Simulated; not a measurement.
# CaSe: from ε₂ to the dielectric constant ε∞

CaSe, cubic, space group Fm3̄m (No. 225); a = 5.912 Å. The run used LDA, from independent transitions between the bands, on a mesh of 8 × 8 × 8 k-points, with Gaussian lines of 0.25 eV full width.

All transitions between bands add to the electrons' share of the dielectric constant, ε∞, each weighted by the inverse of its energy.

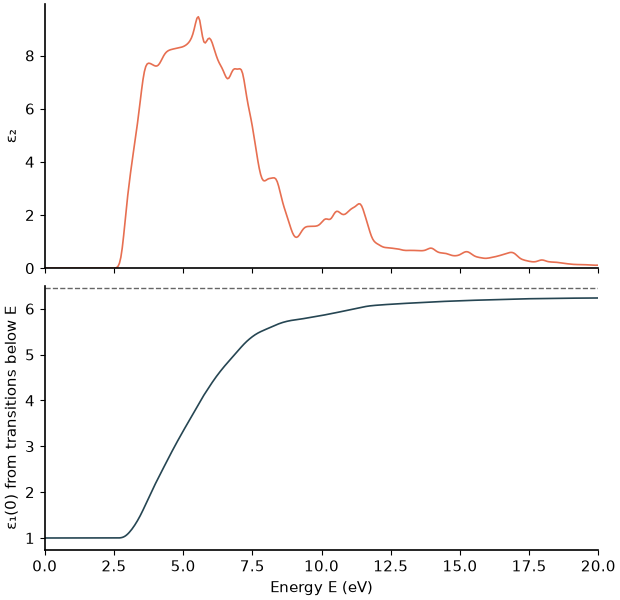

The lower curve adds up the transitions by ε₁(0) = 1 + (2/π) ∫ ε₂(E)/E dE, from zero to the energy on the axis. The dashed line marks where the run's own curve of ε₁ starts, 6.45. Half of what exceeds 1 is reached at 5.4 eV; transitions above 8 eV add 0.90. The integral ends at 6.23, so a small part comes from transitions beyond the plot. Weighted with E instead of 1/E, the same integral counts electrons: up to 20 eV it comes to 7.9 electrons for each CaSe.

Without local fields ε∞ as a rule comes out larger than with them. The attraction between electron and hole is left out; it would move strength to lower energies. LDA as a rule gives too small a gap, and with it too large a dielectric constant.

Values given without a source come from calculations.

Cost of the run (SCF and optical response, LDA, CaSe, 2 atoms, k-mesh 7×7×7, cutoff 420 eV, dense mesh 8×8×8): 2.4 s of wall time on 4 threads of AMD EPYC 9R45 (Zen 5), shared host.
